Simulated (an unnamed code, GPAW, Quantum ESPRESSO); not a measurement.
# Bands by layer and vacuum level of monolayer ZrBr, part 4 of 6

Aim: the bands that angle-resolved photoemission would see on monolayer ZrBr, and the vacuum level.

unnamed code, Quantum ESPRESSO 7.5 and GPAW 26.7.0; DFT, LDA, plane-wave PAW, default files, scalar-relativistic (the session's first sound run).

So far. Step 2 (The crystal that the slab is cut from): At the Fermi level the DOS is 3.56 states/eV a cell, and on the broadened curves Zr 4d holds 89 % of the total there. Step 4 (Layer-resolved bands, DOS and potential): The largest force component on a free atom is 0.098 eV/Å. The relaxation held a dispersion term that this run leaves out, so the two needn't agree; the term doesn't enter the levels.

### 7. Projected DOS and spectra

Level of this step: DFT, LDA, plane waves, ultrasoft GBRV pseudopotentials, scalar-relativistic (Quantum ESPRESSO).

projwfc.x splits the states by atom and shell, which the spectra need, since each shell has its own cross section.

projwfc.in reads:

```
&projwfc
  prefix = 'pes'
  outdir = './tmp'
  filpdos = 'pes'
  ngauss = 0
  degauss = 0.01102
  DeltaE = 0.05
  Emin = -27.94
  Emax = 14.06
/
```

Command:

```console
$ OMP_NUM_THREADS=1 mpirun -n 8 projwfc.x -in projwfc.in > projwfc.out
```

Log:

```text
[banner, memory and clock lines left out]
Program PROJWFC v.7.5 starts

          URL

     ./tmp/pes.save/

     IMPORTANT: XC functional enforced from input :
     Exchange-correlation= PZ
                           (   1   1   0   0   0   0   0)
     Any further DFT definition will be discarded
     Please, verify this is what you really want

     negative rho (up, down):  1.209E-01 0.000E+00

     Gaussian broadening (read from input): ngauss,degauss=   0    0.011020

     Calling projwave ....
     one sub-group per band group will be used

     linear algebra parallelized on   4 procs

  Problem Sizes
  natomwfc =           34
  nx       =           17
  nbnd     =           27
  nkstot   =           19
  npwx     =          817
  nkb      =           72

     Atomic states used for projection
     (read from pseudopotential files):

     state #   1: atom   1 (Br ), wfc  1 (l=0 m= 1)
     state #   2: atom   1 (Br ), wfc  2 (l=1 m= 1)
     state #   3: atom   1 (Br ), wfc  2 (l=1 m= 2)
     state #   4: atom   1 (Br ), wfc  2 (l=1 m= 3)
     state #   5: atom   2 (Zr ), wfc  1 (l=0 m= 1)
     state #   6: atom   2 (Zr ), wfc  2 (l=1 m= 1)
     state #   7: atom   2 (Zr ), wfc  2 (l=1 m= 2)
     state #   8: atom   2 (Zr ), wfc  2 (l=1 m= 3)
     state #   9: atom   2 (Zr ), wfc  3 (l=2 m= 1)
     state #  10: atom   2 (Zr ), wfc  3 (l=2 m= 2)
     state #  11: atom   2 (Zr ), wfc  3 (l=2 m= 3)
     state #  12: atom   2 (Zr ), wfc  3 (l=2 m= 4)
     state #  13: atom   2 (Zr ), wfc  3 (l=2 m= 5)
     state #  14: atom   2 (Zr ), wfc  4 (l=0 m= 1)
     state #  15: atom   2 (Zr ), wfc  5 (l=1 m= 1)
     state #  16: atom   2 (Zr ), wfc  5 (l=1 m= 2)
     state #  17: atom   2 (Zr ), wfc  5 (l=1 m= 3)
     state #  18: atom   3 (Zr ), wfc  1 (l=0 m= 1)
     state #  19: atom   3 (Zr ), wfc  2 (l=1 m= 1)
     state #  20: atom   3 (Zr ), wfc  2 (l=1 m= 2)
     state #  21: atom   3 (Zr ), wfc  2 (l=1 m= 3)
     state #  22: atom   3 (Zr ), wfc  3 (l=2 m= 1)
     state #  23: atom   3 (Zr ), wfc  3 (l=2 m= 2)
     state #  24: atom   3 (Zr ), wfc  3 (l=2 m= 3)
     state #  25: atom   3 (Zr ), wfc  3 (l=2 m= 4)
     state #  26: atom   3 (Zr ), wfc  3 (l=2 m= 5)
     state #  27: atom   3 (Zr ), wfc  4 (l=0 m= 1)
     state #  28: atom   3 (Zr ), wfc  5 (l=1 m= 1)
     state #  29: atom   3 (Zr ), wfc  5 (l=1 m= 2)
     state #  30: atom   3 (Zr ), wfc  5 (l=1 m= 3)
     state #  31: atom   4 (Br ), wfc  1 (l=0 m= 1)
     state #  32: atom   4 (Br ), wfc  2 (l=1 m= 1)
     state #  33: atom   4 (Br ), wfc  2 (l=1 m= 2)
     state #  34: atom   4 (Br ), wfc  2 (l=1 m= 3)

 k =   0.0000000000  0.0000000000  0.0000000000
==== e(   1) =   -46.96399 eV ====
     psi = 0.461*[#   5]+0.461*[#  18]+0.019*[#  14]+0.019*[#  27]+0.018*[#  15]
          +0.018*[#  28]+0.001*[#   2]+0.001*[#  32]
    |psi|^2 = 1.000
==== e(   2) =   -46.87337 eV ====
     psi = 0.451*[#   5]+0.451*[#  18]+0.035*[#  15]+0.035*[#  28]+0.006*[#   9]
          +0.006*[#  22]+0.005*[#  14]+0.005*[#  27]+0.003*[#   2]+0.003*[#  32]

    |psi|^2 = 1.000
==== e(   3) =   -25.34396 eV ====
     psi = 0.480*[#   6]+0.480*[#  19]+0.013*[#  15]+0.013*[#  28]+0.003*[#   2]
          +0.003*[#  32]+0.003*[#   1]+0.003*[#  31]
    |psi|^2 = 1.000
==== e(   4) =   -24.86001 eV ====
     psi = 0.245*[#   7]+0.245*[#   8]+0.245*[#  20]+0.245*[#  21]+0.005*[#  16]
          +0.005*[#  17]+0.005*[#  29]+0.005*[#  30]
    |psi|^2 = 1.000
==== e(   5) =   -24.86001 eV ====
     psi = 0.245*[#   7]+0.245*[#   8]+0.245*[#  20]+0.245*[#  21]+0.005*[#  16]
          +0.005*[#  17]+0.005*[#  29]+0.005*[#  30]
    |psi|^2 = 1.000
==== e(   6) =   -24.85339 eV ====
     psi = 0.484*[#   6]+0.484*[#  19]+0.010*[#  14]+0.010*[#  27]+0.003*[#   1]
          +0.003*[#  31]+0.002*[#   2]+0.002*[#  32]
    |psi|^2 = 1.000
==== e(   7) =   -24.75304 eV ====
     psi = 0.242*[#   7]+0.242*[#   8]+0.242*[#  20]+0.242*[#  21]+0.007*[#  16]
          +0.007*[#  17]+0.007*[#  29]+0.007*[#  30]
    |psi|^2 = 1.000
==== e(   8) =   -24.75304 eV ====
     psi = 0.242*[#   7]+0.242*[#   8]+0.242*[#  20]+0.242*[#  21]+0.007*[#  16]
          +0.007*[#  17]+0.007*[#  29]+0.007*[#  30]
    |psi|^2 = 1.000
==== e(   9) =   -14.95401 eV ====
     psi = 0.351*[#   1]+0.351*[#  31]+0.086*[#  14]+0.086*[#  27]+0.053*[#  15]
          +0.053*[#  28]+0.006*[#   6]+0.006*[#  19]+0.002*[#   9]+0.002*[#  22]
          +0.001*[#   5]+0.001*[#  18]
    |psi|^2 = 1.000
==== e(  10) =   -14.91953 eV ====
     psi = 0.331*[#   1]+0.331*[#  31]+0.127*[#  15]+0.127*[#  28]+0.029*[#  14]
          +0.029*[#  27]+0.007*[#   6]+0.007*[#  19]+0.004*[#   5]+0.004*[#  18]
          +0.002*[#   9]+0.002*[#  22]
    |psi|^2 = 1.000
==== e(  11) =    -4.12466 eV ====
     psi = 0.292*[#   2]+0.292*[#  32]+0.111*[#  14]+0.111*[#  27]+0.048*[#  15]
          +0.048*[#  28]+0.019*[#   5]+0.019*[#  18]+0.018*[#   9]+0.018*[#  22]
          +0.009*[#   1]+0.009*[#  31]
    |psi|^2 = 0.995
==== e(  12) =    -3.73687 eV ====
     psi = 0.366*[#   2]+0.366*[#  32]+0.071*[#   9]+0.071*[#  22]+0.040*[#  14]
          +0.040*[#  27]+0.009*[#   1]+0.009*[#  31]+0.006*[#   5]+0.006*[#  18]
          +0.003*[#   6]+0.003*[#  19]+0.003*[#  15]+0.003*[#  28]
    |psi|^2 = 0.996
==== e(  13) =    -1.05422 eV ====
     psi = 0.200*[#   3]+0.200*[#   4]+0.200*[#  33]+0.200*[#  34]+0.034*[#  12]
          +0.034*[#  13]+0.034*[#  25]+0.034*[#  26]+0.013*[#  10]+0.013*[#  11]
          +0.013*[#  23]+0.013*[#  24]+0.001*[#  16]+0.001*[#  17]+0.001*[#  29]
          +0.001*[#  30]
    |psi|^2 = 0.996
==== e(  14) =    -1.05422 eV ====
     psi = 0.200*[#   3]+0.200*[#   4]+0.200*[#  33]+0.200*[#  34]+0.034*[#  12]
          +0.034*[#  13]+0.034*[#  25]+0.034*[#  26]+0.013*[#  10]+0.013*[#  11]
          +0.013*[#  23]+0.013*[#  24]+0.001*[#  16]+0.001*[#  17]+0.001*[#  29]
          +0.001*[#  30]
    |psi|^2 = 0.996
==== e(  15) =    -0.96746 eV ====
     psi = 0.212*[#   3]+0.212*[#   4]+0.212*[#  33]+0.212*[#  34]+0.024*[#  12]
          +0.024*[#  13]+0.024*[#  25]+0.024*[#  26]+0.012*[#  10]+0.012*[#  11]
          +0.012*[#  23]+0.012*[#  24]
    |psi|^2 = 0.995
==== e(  16) =    -0.96746 eV ====
     psi = 0.212*[#   3]+0.212*[#   4]+0.212*[#  33]+0.212*[#  34]+0.024*[#  12]
          +0.024*[#  13]+0.024*[#  25]+0.024*[#  26]+0.012*[#  10]+0.012*[#  11]
          +0.012*[#  23]+0.012*[#  24]
    |psi|^2 = 0.995
[...]
+0.074*[#  28]+0.013*[#   5]+0.013*[#  18]+0.011*[#   6]+0.011*[#  19]
          +0.006*[#   1]+0.006*[#  31]+0.006*[#   9]+0.006*[#  22]
[...]
+0.014*[#  27]+0.007*[#  15]+0.007*[#  28]+0.003*[#   5]+0.003*[#  18]
          +0.002*[#   1]+0.002*[#  31]
[...]
+0.002*[#  30]
[...]
+0.035*[#  33]+0.035*[#  34]
[...]
+0.035*[#  33]+0.035*[#  34]
[...]
+0.005*[#  30]
[...]
+0.005*[#  30]
[...]
k =   0.0000000000  0.0962250449  0.0000000000
[...]
+0.001*[#   2]+0.001*[#  32]
[...]
+0.001*[#  16]+0.001*[#  17]+0.001*[#  29]+0.001*[#  30]
[...]
+0.003*[#  32]+0.003*[#   1]+0.003*[#  31]
[...]
+0.001*[#  17]+0.001*[#  29]+0.001*[#  30]
[...]
+0.005*[#  17]+0.005*[#  29]+0.005*[#  30]
[...]
+0.004*[#  29]+0.004*[#  30]+0.002*[#   1]+0.002*[#  31]
[...]
+0.004*[#  14]+0.004*[#  27]
[...]
+0.007*[#  17]+0.007*[#  29]+0.007*[#  30]
[...]
+0.001*[#  18]
[...]
+0.002*[#  22]
[...]
+0.006*[#  30]
[...]
+0.001*[#  23]+0.001*[#  24]
[...]
+0.001*[#   5]+0.001*[#  18]
[...]
+0.006*[#  31]+0.005*[#  14]+0.005*[#  27]
[...]
+0.002*[#  30]
[...]
+0.001*[#  30]
[...]
+0.003*[#  31]
[...]
+0.001*[#  33]+0.001*[#  34]
[...]
+0.001*[#  30]
[...]
+0.008*[#  24]+0.007*[#   2]+0.007*[#  32]
[...]
+0.002*[#   5]+0.002*[#  18]
[...]
+0.001*[#  34]
[...]
+0.005*[#  30]
[...]
k =   0.0000000000  0.1924500897  0.0000000000
[...]
+0.025*[#  30]+0.013*[#  15]+0.013*[#  28]
[...]
+0.003*[#   9]+0.003*[#  22]+0.002*[#   2]+0.002*[#  32]
[...]
+0.002*[#   2]+0.002*[#  32]+0.001*[#  14]+0.001*[#  27]
[...]
+0.002*[#   2]+0.002*[#  32]+0.002*[#   1]+0.002*[#  31]
[...]
+0.005*[#  17]+0.005*[#  29]+0.005*[#  30]
[...]
+0.001*[#  28]+0.001*[#   1]+0.001*[#  31]
[...]
+0.001*[#   7]+0.001*[#   8]+0.001*[#  20]+0.001*[#  21]
[...]
+0.002*[#  18]
[...]
+0.004*[#  16]+0.004*[#  17]+0.004*[#  29]+0.004*[#  30]
[...]
+0.002*[#   5]+0.002*[#  18]+0.002*[#  14]+0.002*[#  27]
[...]
+0.006*[#  25]+0.006*[#  26]+0.001*[#   5]+0.001*[#  18]
[...]
k =   0.0000000000  0.2886751346  0.0000000000
[...]
+0.001*[#   2]+0.001*[#   9]+0.001*[#  22]+0.001*[#  32]
[...]
+0.002*[#  20]+0.002*[#  21]+0.001*[#   1]+0.001*[#  31]
[...]
+0.002*[#   3]+0.002*[#   4]+0.002*[#  33]+0.002*[#  34]
[...]
+0.004*[#   1]+0.004*[#  31]+0.002*[#   5]+0.002*[#  18]
[...]
k =   0.0000000000  0.3849001794  0.0000000000
[...]
+0.001*[#  12]+0.001*[#  13]+0.001*[#  25]+0.001*[#  26]
[...]
k =   0.0000000000  0.4811252243  0.0000000000
[...]
k =   0.0000000000 -0.5773502692  0.0000000000
[...]
k =   0.0833333333  0.1443375673  0.0000000000
[...]
k =   0.0833333333  0.2405626122  0.0000000000
[...]
k =   0.0833333333  0.3367876570  0.0000000000
[...]
+0.001*[#   8]+0.001*[#  20]+0.001*[#  21]
[...]
+0.006*[#  30]+0.003*[#   5]+0.003*[#  18]
[...]
+0.003*[#   8]+0.003*[#  20]+0.003*[#  21]
[...]
+0.051*[#  29]+0.051*[#  30
[... cut ...]
 26]+0.002*[#   7]+0.002*[#   8]
[...]
+0.002*[#  18]+0.002*[#   2]+0.002*[#  32]
[...]
+0.002*[#   8]+0.002*[#  20]+0.002*[#  21]
[...]
+0.001*[#  15]+0.001*[#  28]
[...]
+0.003*[#   6]+0.003*[#  19]
[...]
+0.002*[#   6]+0.002*[#  18]+0.002*[#  19]
[...]
+0.001*[#  20]+0.001*[#  21]
[...]
+0.002*[#  15]+0.002*[#  28]+0.001*[#   2]+0.001*[#  32]
[...]
+0.005*[#  28]+0.001*[#   5]+0.001*[#  18]
[...]
k =   0.0833333333  0.5292377467  0.0000000000
[...]
+0.001*[#  10]+0.001*[#  11]+0.001*[#  23]+0.001*[#  24]
[...]
+0.003*[#   2]+0.003*[#  32]+0.001*[#   1]+0.001*[#  31]
[...]
+0.001*[#  27]
[...]
+0.002*[#  24]
[...]
+0.002*[#  33]+0.002*[#  34]+0.001*[#  14]+0.001*[#  27]
[...]
+0.002*[#  20]+0.002*[#  21]
[...]
+0.002*[#  20]+0.002*[#  21]
[...]
+0.001*[#  19]
[...]
+0.001*[#  18]
[...]
+0.001*[#   7]+0.001*[#   8]+0.001*[#  20]+0.001*[#  21]
[...]
+0.001*[#  28]
[...]
+0.003*[#  30]+0.003*[#  15]+0.003*[#  28]
[...]
+0.003*[#  27]
[...]
+0.002*[#  14]+0.002*[#  27]+0.002*[#  15]+0.002*[#  28]
[...]
+0.003*[#  20]+0.003*[#  21]
[...]
+0.002*[#   5]+0.002*[#  18]
    |psi|^2 = 0.992
==== e(  20) =     2.83681 eV ====
     psi = 0.258*[#   9]+0.258*[#  22]+0.049*[#  16]+0.049*[#  17]+0.049*[#  29]
[...]
|psi|^2 = 0.978
==== e(  21) =     3.30105 eV ====
     psi = 0.189*[#  10]+0.189*[#  11]+0.189*[#  23]+0.189*[#  24]+0.033*[#   3]
[...]
|psi|^2 = 0.985
==== e(  22) =     5.00821 eV ====
     psi = 0.071*[#  12]+0.071*[#  13]+0.071*[#  25]+0.071*[#  26]+0.069*[#   9]
[...]
+0.002*[#  27]
    |psi|^2 = 0.924
==== e(  23) =     5.47318 eV ====
     psi = 0.120*[#  12]+0.120*[#  13]+0.120*[#  25]+0.120*[#  26]+0.109*[#   9]
[...]
+0.007*[#   1]+0.007*[#  31]+0.002*[#  15]+0.002*[#  28]
    |psi|^2 = 0.919
==== e(  24) =     5.71099 eV ====
     psi = 0.115*[#  10]+0.115*[#  11]+0.115*[#  23]+0.115*[#  24]+0.080*[#  12]
[...]
+0.002*[#   1]+0.002*[#  31]
    |psi|^2 = 0.955
==== e(  25) =     5.77276 eV ====
     psi = 0.086*[#  10]+0.086*[#  11]+0.086*[#  23]+0.086*[#  24]+0.081*[#  12]
[...]
+0.027*[#   2]+0.027*[#  32]+0.017*[#   1]+0.017*[#  31]+0.009*[#  15]
          +0.009*[#  28]+0.005*[#  14]+0.005*[#  27]+0.002*[#   3]+0.002*[#   4]
          +0.002*[#  16]+0.002*[#  17]+0.002*[#  29]+0.002*[#  30]+0.002*[#  33]
          +0.002*[#  34]
    |psi|^2 = 0.950
==== e(  26) =     5.90443 eV ====
     psi = 0.083*[#  12]+0.083*[#  13]+0.083*[#  25]+0.083*[#  26]+0.082*[#  10]
          +0.082*[#  11]+0.082*[#  23]+0.082*[#  24]+0.057*[#   9]+0.057*[#  22]
          +0.020*[#   2]+0.020*[#  32]+0.014*[#   3]+0.014*[#   4]+0.014*[#  33]
          +0.014*[#  34]+0.009*[#   1]+0.009*[#  31]+0.006*[#  16]+0.006*[#  17]
          +0.006*[#  29]+0.006*[#  30]+0.003*[#  14]+0.003*[#  27]
    |psi|^2 = 0.922
==== e(  27) =     6.56926 eV ====
     psi = 0.099*[#  12]+0.099*[#  13]+0.099*[#  25]+0.099*[#  26]+0.056*[#  16]
          +0.056*[#  17]+0.056*[#  29]+0.056*[#  30]+0.051*[#   9]+0.051*[#  22]
          +0.018*[#  15]+0.018*[#  28]+0.018*[#   1]+0.018*[#  31]+0.016*[#  10]
```

Numbers from this step:

| Item | Value |
| --- | --- |
| share of occupied states in no projected shell | 0.0029 of the occupied states in the window |

The DOS has structure finer than the step of the table below, so its rows give means over 2 eV, whole bins alone (the curve runs from -29.3 to 2.68 eV). Peaks (eV: height): total -26.9: 22.9, -16.3: 7.45, -4.9: 8.18, 0.9: 4.88; Br 4p -6.1: 3.08, -4.9: 6.32, -3.9: 2.92; Zr 4d -4.9: 1.12, -1.0: 3.56, 0.1: 2.29, 0.9: 3.99; Zr 5p -26.9: 0.353, -16.4: 0.717, -1.7: 0.969, 0.8: 0.385; Zr 5s -16.8: 0.173, -6.1: 0.221, -5.1: 0.209, -1.8: 0.457.

Table of DOS by E, zero at the Fermi level; means over each step; values in states/eV/cell:

```tsv
E (eV)	total	Br 4p	Zr 4d	Zr 5p	Zr 5s	Br 4s	Zr 4p
-28	3.39	0.0175	0.0181	0.0407	0.0112	0.00681	3.29
-26	2.61	0.0104	0.0109	0.0433	0.00735	0.00300	2.53
-24	0	0	0	0	0	0	0
-22	0	0	0	0	0	0	0
-20	0	0	0	0	0	0	0
-18	0.0594	8.2e-5	6.3e-4	0.0116	0.00579	0.0413	0
-16	1.94	0.00305	0.0869	0.245	0.0492	1.56	0
-14	0	0	0	0	0	0	0
-12	0	0	0	0	0	0	0
-10	0	0	0	0	0	0	0
-8	1.3e-4	9.6e-5	1.7e-5	5.2e-6	7.8e-6	0	0
-6	2.93	2.22	0.325	0.182	0.149	0.0431	0
-4	3.04	2.44	0.424	0.0800	0.0507	0.0361	0
-2	1.81	0.251	1.07	0.342	0.125	0.00168	0
0	2.75	0.157	2.29	0.215	0.0537	0.00540	0
```

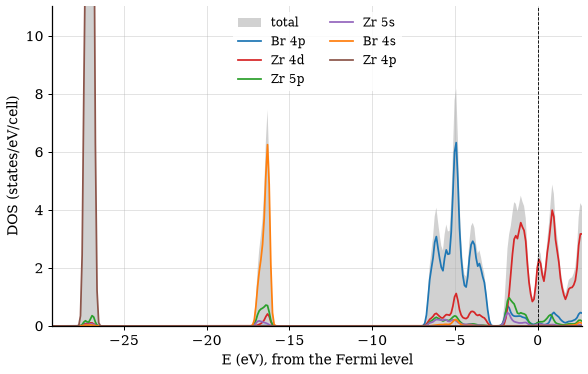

DOS against E. The peaks of deep states run off the scale.

Maxima picked by a test of local sharpness, so broad peaks and shoulders can be missing; peaks within 0.45 eV of a curve's cut are left out. Valence peaks, by row:

```tsv
photon energy (eV)	binding energy (eV)	height (% of the maximum within 13 eV)	main shell	its share (%)
21.2	4.949	100	Br 4p	86.36
21.2	3.899	61.92	Br 4p	85.75
21.2	1.049	73.39	Zr 4d	88.71
100	27.05	129.4	Zr 4p	98.12
100	16.45	201	Br 4s	98.42
100	4.999	100	Br 4p	79.48
100	3.949	54.89	Br 4p	88.92
100	1.149	30.96	Zr 4d	61.51
1487	27.05	294.7	Zr 4p	99.48
1487	16.45	70.95	Br 4s	94.51
1487	4.999	100	Br 4p	86.15
1487	3.949	59.45	Br 4p	88.99
1487	1.099	47.47	Zr 4d	78.12
2984	27.05	336.1	Zr 4p	99.49
2984	16.45	104.4	Br 4s	96.34
2984	4.999	100	Br 4p	86.83
2984	3.949	58.18	Br 4p	91.66
2984	1.149	31.26	Zr 4d	63.33
9252	27.05	366.1	Zr 4p	99.25
9252	16.45	245	Br 4s	98.19
9252	4.999	100	Br 4p	78.11
9252	3.949	53.34	Br 4p	89.93
9252	1.649	23.21	Br 4p	42.7
```

Spectra as before, but with a recipe of its own (widths, and in some runs the light), which changes peak heights and what is resolved: Gaussian 0.45 eV, Lorentzian 0.05 eV plus 0.05 times the binding energy, linear light, analyser at 10°, emission 0° from the normal, Fermi edge at 300 K; some photon energies differ too.

[end of part 4 of 6]

[Logs are printed without paths, hosts, clocks, repeated set-up lines and the standing remarks that a program may print on its own settings, such as how far it seeks lower states.]

[Hosts, paths, dates, database ids (printed as entryN), source tags and the programs' standing remarks are cut or masked in the printed files.]

[Maps of the electrostatic potential energy from the unnamed code leave out the sawtooth potential of an applied field or a dipole correction, so their vacuum need not be flat; work functions include it.]
